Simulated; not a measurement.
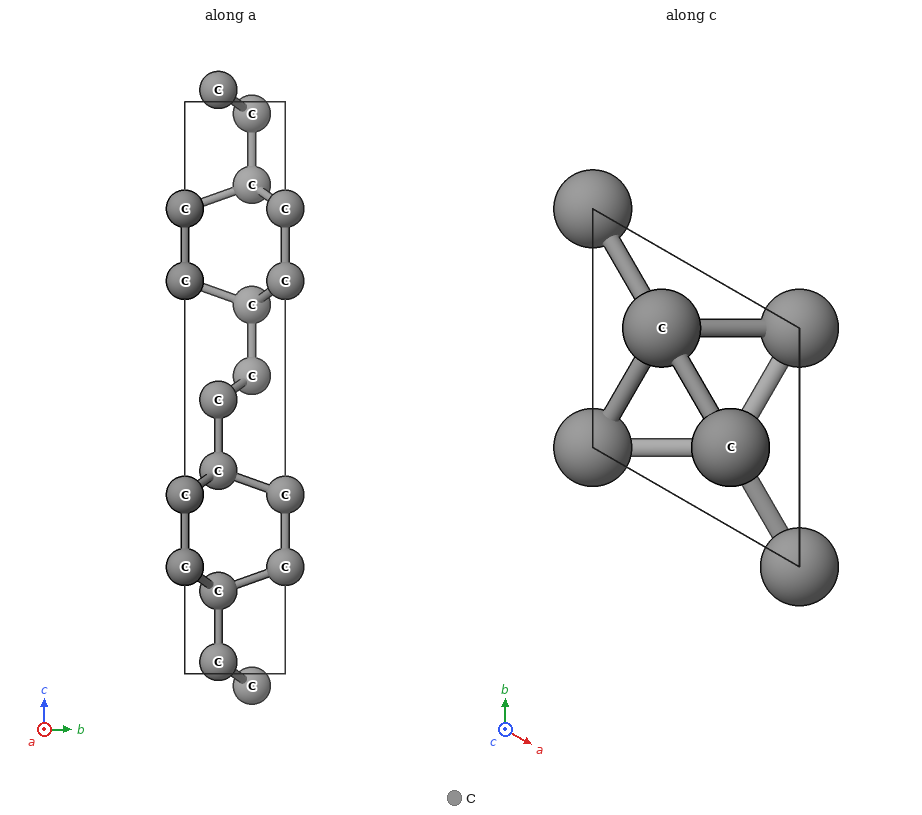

Drawn in the ball-and-stick manner and seen along the a axis and along the c axis. One conventional unit cell is framed, with atoms on its boundary repeated.

C, space group P6_3/mmc (No. 194), a = 2.51 Å, b = 2.51 Å, c = 12.39 Å, α = 90.00°, β = 90.00°, γ = 120.00°.

Setup: unnamed code, DFT r2SCAN, scalar-relativistic, plane waves, PAW; a kinetic-energy cutoff of 500 eV, k-grid 12×12×2, Gaussian smearing of 0.05 eV, no spin polarisation.

Predict the gap.

Answer. An insulator at this level, with a gap of 4.69 eV on the k-mesh (the true edges may lie between mesh points, so the gap can be somewhat smaller).

Starting structure: an entry, possibly a prediction, of the Crystallography Open Database. This is the structure after a relaxation with DFT r2SCAN, scalar-relativistic, plane waves, PAW.

Cost: the r2SCAN cell relaxation behind this (12 atoms in its input) took 5.3 min (wall time) on 2 threads of Arm Neoverse V2, with a peak memory of 0.71 GiB. The host was shared, so the time is rough. The program was a development build.
